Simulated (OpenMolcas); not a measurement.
# Energy and gradient calculation of AlBH$_{3}$Cl (part 1 of 3)

The run: energy and gradient calculation of AlBH$_{3}$Cl. Method and program: PBE0/def2-SVP, RKS (OpenMolcas 26.06).

The geometry comes from this level: GFN2-xTB.

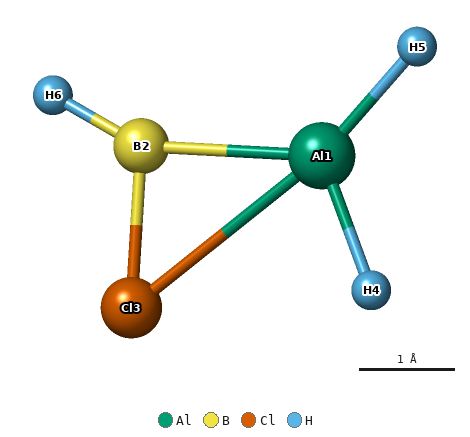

Figure 1. The structure as given in the input (ball-and-stick view, seen at a tilt; atoms are numbered from 1 in the order of the input). Sticks mark near contacts.

Input
```
&GATEWAY
BasLib
$CurrDir
Coord
6
angstrom
Al      -0.658400       0.453620      -0.539170
B        0.847200      -0.060320       0.820040
Cl       0.717510      -1.678440       0.285090
H       -1.236300      -0.694870      -1.427440
H       -1.313070       1.840000      -0.801600
H        1.643070       0.140000       1.663070
Basis
def2-SVP
Group
NoSym
&SEWARD
GridInput
Grid=UltraFine
End of Grid
&SCF
KSDFT
PBE0
Thresholds
1e-10 1e-07 1e-07 1e-05
PrOrbitals
1
&ALASKA
```

Hardware: 1 thread of Arm Neoverse V2, 24 GiB of memory available, shared host.

Command:
```bash
export MOLCAS_MEM=1860
pymolcas run.inp > run.log
```

Log
```
--- Start Module: gateway ---

                                              &GATEWAY

                       available to each process: 1.9 GB of memory, 1 thread

 Basis Set     1 Label: AL.DEF2-SVP
 Basis set is read from library:.
 basistype.tbl is not found

 Basis Set     2 Label: B.DEF2-SVP
 Basis set is read from library:.
 basistype.tbl is not found

 Basis Set     3 Label: CL.DEF2-SVP
 Basis set is read from library:.
 basistype.tbl is not found

 Basis Set     4 Label: H.DEF2-SVP
 Basis set is read from library:.
 basistype.tbl is not found

++    Symmetry information:
      ---------------------

                    Character Table for C1

                             E
                    a        1  x, y, xy, Rz, z, xz, Ry, yz, Rx, I
--

++    Basis set information:
      ----------------------

      Basis set label: AL.DEF2-SVP.........

      Electronic valence basis set:
      ------------------
      Associated Effective Charge  13.000000 au
      Associated Actual Charge     13.000000 au
      Nuclear Model: Point charge

      Shell  nPrim  nBasis  Cartesian Spherical Contaminant
         s      10       4        X
         p       7       3        X
         d       1       1                 X

      Basis set label: B.DEF2-SVP.........

      Electronic valence basis set:
      ------------------
      Associated Effective Charge   5.000000 au
      Associated Actual Charge      5.000000 au
      Nuclear Model: Point charge

      Shell  nPrim  nBasis  Cartesian Spherical Contaminant
         s       7       3        X
         p       4       2        X
         d       1       1                 X

      Basis set label: CL.DEF2-SVP.........

      Electronic valence basis set:
      ------------------
      Associated Effective Charge  17.000000 au
      Associated Actual Charge     17.000000 au
      Nuclear Model: Point charge

      Shell  nPrim  nBasis  Cartesian Spherical Contaminant
         s      10       4        X
         p       7       3        X
         d       1       1                 X

      Basis set label: H.DEF2-SVP.........

      Electronic valence basis set:
      ------------------
      Associated Effective Charge   1.000000 au
      Associated Actual Charge      1.000000 au
      Nuclear Model: Point charge

      Shell  nPrim  nBasis  Cartesian Spherical Contaminant
         s       4       2        X
         p       1       1        X
--

++    Molecular structure info:
      -------------------------

                    ************************************************
                    **** Cartesian Coordinates / bohr, angstrom ****
                    ************************************************

     Center  Label                x              y              z                     x              y              z
        1      AL1             -1.244196       0.857218      -1.018884             -0.658400       0.453620      -0.539170
        2      B2               1.600976      -0.113988       1.549651              0.847200      -0.060320       0.820040
        3      CL3              1.355897      -3.171792       0.538742              0.717510      -1.678440       0.285090
        4      H4              -2.336268      -1.313114      -2.697471             -1.236300      -0.694870      -1.427440
        5      H5              -2.481343       3.477096      -1.514804             -1.313070       1.840000      -0.801600
        6      H6               3.104952       0.264562       3.142747              1.643070       0.140000       1.663070

                    ***************************************
                    *    InterNuclear Distances / bohr    *
                    ***************************************

               1 AL1           2 B2            3 CL3           4 H4            5 H5            6 H6
    1 AL1      0.000000
    2 B2       3.954189        0.000000
    3 CL3      5.041785        3.229886        0.000000
    4 H4       2.953069        5.914206        5.249747        0.000000
    5 H5       2.939427        6.241162        7.946646        4.936179        0.000000
    6 H6       6.048595        2.223331        4.652801        8.136589        7.951091        0.000000

                    *******************************************
                    *    InterNuclear Distances / angstrom    *
                    *******************************************

               1 AL1           2 B2            3 CL3           4 H4            5 H5            6 H6
    1 AL1      0.000000
    2 B2       2.092467        0.000000
    3 CL3      2.667998        1.709182        0.000000
    4 H4       1.562697        3.129663        2.778047        0.000000
    5 H5       1.555478        3.302681        4.205184        2.612113        0.000000
    6 H6       3.200778        1.176536        2.462156        4.305698        4.207536        0.000000

                    **************************************
                    *    Valence Bond Angles / degree    *
                    **************************************
                          Atom centers                 Phi
                      4 H4       1 AL1      5 H5       113.80
--

            Nuclear Potential Energy            110.94067030 au

--- Stop Module: gateway /rc=_RC_ALL_IS_WELL_ ---

--- Start Module: seward ---

                                              &SEWARD

                       available to each process: 1.9 GB of memory, 1 thread

               SEWARD will generate:
                  Multipole Moment integrals up to order  2
                  Kinetic Energy integrals
                  Nuclear Attraction integrals (point charge)
                  One-Electron Hamiltonian integrals
                  Velocity integrals
                  Orbital angular momentum around (  0.3914  -1.1396   0.0965 )
                  Velocity quadrupole around (  0.3914  -1.1396   0.0965 )
                  Two-Electron Repulsion integrals

                   Integrals are discarded if absolute value <: 1.00E-14
                   Integral cutoff threshold is set to       <: 1.00E-16

            Nuclear Potential Energy            110.94067030 au

      Basis set specifications :
      Symmetry species         a
      Basis functions           65

--- Stop Module: seward /rc=_RC_ALL_IS_WELL_ ---

--- Start Module: scf ---

                                                &SCF

                       available to each process: 1.9 GB of memory, 1 thread

 ###############################################################################
 ###     Minimized-density-differences option turned off!                    ###
 ###############################################################################
++    Input section:
      --------------

      Header of the integral files:

      Cartesian coordinates in angstrom:
      -----------------------------------------------------
      No.  Label        X            Y            Z
      -----------------------------------------------------
       1   AL1       -0.65840000   0.45362000  -0.53917000
       2   B2         0.84720000  -0.06032000   0.82004000
       3   CL3        0.71751000  -1.67844000   0.28509000
       4   H4        -1.23630000  -0.69487000  -1.42744000
       5   H5        -1.31307000   1.84000000  -0.80160000
       6   H6         1.64307000   0.14000000   1.66307000
      -----------------------------------------------------
      Nuclear repulsion energy =  110.94067030
--

++    Orbital specifications:
      -----------------------

      Symmetry species               1
                                     a
      Frozen orbitals                0
      Occupied orbitals             19
      Secondary orbitals            46
      Deleted orbitals               0
      Total number of orbitals      65
      Number of basis functions     65
--

      Molecular charge                           0.000

      Numerical integration parameters
      --------------------------------
      Radial quadrature type:                         MHL
      Size of radial grid:                            99
      Lebedev angular grid:                           41
      Angular grid pruned with the crowding factor:  1.00E+10
                                 and fading factor:  1.00E+01
      Screening threshold for integral computation:   1.00E-11
      Radial quadrature accuracy:                     1.00E-25
      Maximum batch size:                             128
      AO values are stored on disk
      The same grid will be used for all iterations.

      DFT functional specifications
      -----------------------------
      Using Libxc version: 6.2.2
      Please cite the following reference:
      S. Lehtola, C. Steigemann, M. J.T. Oliveira, and M. A.L. Marques.,  SoftwareX 7, 1–5 (2018) doi:10.1016/j.softx.2017.11.002

      * PBEH (PBE0)

++    Optimization specifications:
      ----------------------------

      SCF Algorithm: Conventional
      D(i)-D(i-1) density differences are used
      Number of density matrices in core                 5
      Maximum number of NDDO SCF iterations            400
      Maximum number of HF SCF iterations              400
      Threshold for SCF energy change             1.00E-10
      Threshold for density matrix                1.00E-07
      Threshold for Fock matrix                   1.00E-07
      Threshold for linear dependence             1.00E-09
      Threshold at which DIIS is turned on        1.50E-01
      Maximum depth in the DIIS procedure                5
      Maximum depth in the BFGS Hessian update          30
      Threshold at which QNR/C2DIIS is turned on  7.50E-02
      Threshold for Norm(delta) (QNR/C2DIIS)      1.00E-05
      All orbitals punched on: SCFORB
--

      Input vectors read from INPORB
      Orbital file label: *Guess orbitals

++ Convergence information
                                   PBE0       iterations: Energy and convergence statistics

Iter     Tot. PBE0       One-elec.       Two-elec.     Energy      Max Dij or  Max Fij      DNorm      TNorm      AccCon     Time
         Energy          Energy          Energy        Change      Delta Norm                                                in Sec.
   1  -728.465703038 -1261.379336761   421.972963423   0.00E+00    2.17E-01*   9.95E-02*    8.66E+00   1.49E+02   None         1.
   2  -728.608245729 -1270.194209185   430.645293155  -1.43E-01*   1.30E-01*   7.04E-02*    2.19E+00   1.51E+02   EDIIS        1.
   3  -728.649505518 -1265.023812268   425.433636449  -4.13E-02*   4.73E-02*   3.00E-02*    1.32E+00   1.50E+02   c2DIIS       1.
   4  -728.690350724 -1266.236905019   426.605883994  -4.08E-02*   6.26E-02*   1.23E-02*    3.64E-01   1.50E+02   QNRc2DIIS    1.
   5  -728.689339552 -1267.121094964   427.491085111   1.01E-03*   3.38E-02*   1.44E-02*    2.94E-01   1.50E+02   QNRc2DIIS    1.
   6  -728.692065272 -1266.723584778   427.090849204  -2.73E-03*   2.04E-03*   8.13E-04*    1.60E-01   1.50E+02   QNRc2DIIS    1.
   7  -728.692072890 -1266.678252689   427.045509498  -7.62E-06*   4.08E-04*   1.15E-04*    1.13E-02   1.50E+02   QNRc2DIIS    1.
   8  -728.692073188 -1266.682508298   427.049764809  -2.98E-07*   1.36E-04*   2.76E-05*    2.02E-03   1.50E+02   QNRc2DIIS    1.
   9  -728.692073201 -1266.681835185   427.049091683  -1.28E-08*   3.12E-05*   8.72E-06*    6.70E-04   1.50E+02   QNRc2DIIS    1.
  10  -728.692073202 -1266.681881473   427.049137970  -1.40E-09*   4.93E-06    1.67E-06*    1.91E-04   1.50E+02   QNRc2DIIS    1.
  11  -728.692073203 -1266.681871996   427.049128492  -2.60E-11    1.68E-06    8.35E-07*    2.61E-05   1.50E+02   QNRc2DIIS    1.
  12  -728.692073203 -1266.681879075   427.049135572  -3.64E-12    3.56E-07    1.10E-07*    8.77E-06   1.50E+02   QNRc2DIIS    1.
  13  -728.692073203 -1266.681877986   427.049134483   9.09E-13*   9.94E-08    2.53E-08     1.74E-06   1.50E+02   QNRc2DIIS    1.
  14  -728.692073203 -1266.681877782   427.049134279  -3.41E-13    1.87E-08    3.48E-09     4.69E-07   1.50E+02   QNRc2DIIS    1.

       Convergence after  14 Iterations
--

 *****************************************************************************************************************************
 *                                             SCF/KS-DFT Program, Final results                                             *
 *                                                       Final Results                                                       *
 *****************************************************************************************************************************

::    Total KS-DFT energy                            -728.6920732025
      One-electron energy                           -1266.6818777820
      Two-electron energy                             427.0491342788
      Nuclear repulsion energy                        110.9406703007
      Kinetic energy (interpolated)                   727.1470105892
      Virial theorem                                    1.0021248284
      Total spin, S(S+1)                                0.0000000000
      Total spin, S                                     0.0000000000
      Max non-diagonal density matrix element           0.0000000264
      Max non-diagonal Fock matrix element              0.0000000006

      All orbitals with orbital energies smaller than  E(LUMO)+0.5 are printed

++    Molecular orbitals:
      -------------------

      Title: RKS-DFT orbitals

      Molecular orbitals for symmetry species 1: a

          Orbital            1         2         3         4         5         6         7         8         9        10
          Energy         -101.7056  -56.1335   -9.5594   -7.2968   -7.2945   -7.2905   -6.8372   -4.1716   -2.7092   -2.7012
          Occ. No.          2.0000    2.0000    2.0000    2.0000    2.0000    2.0000    2.0000    2.0000    2.0000    2.0000
```

Run time: the OpenMolcas run behind this (6 atoms in its input) took 14 s on one thread of Arm Neoverse V2. The machine was shared with other jobs, which can slow a run.
